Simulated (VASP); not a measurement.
# Hf: density of states

Hafnium (Hf) in the hexagonal space group P6₃/mmc, with a = 3.186 Å and c = 5.022 Å. Computed with r²SCAN+rVV10 in VASP (12 × 12 × 7 k-points). The cell was relaxed with r²SCAN+rVV10. Zero is the Fermi level.

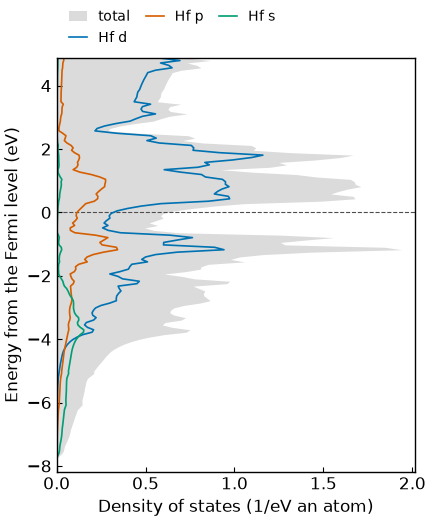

At the Fermi level there are 0.62 states per eV and atom. The filled states reach without a break from zero down to about −7.7 eV and hold 4 electrons an atom; taken together they are mainly Hf d (about 40 %). The run's other 6 electrons an atom lie deeper. The curves by orbital and the shares of the total count only what lies inside spheres round the atoms; the rest lies between them. The run leaves out spin–orbit coupling, which for Hf splits and shifts bands noticeably.

The run (VASP, SCF and DOS, r2SCAN+rVV10, Hf, 2 atoms, k-mesh 12×12×7, cutoff 400 eV) took 64 s on 2 MPI ranks of Intel Xeon 6975P-C (Granite Rapids), shared host.
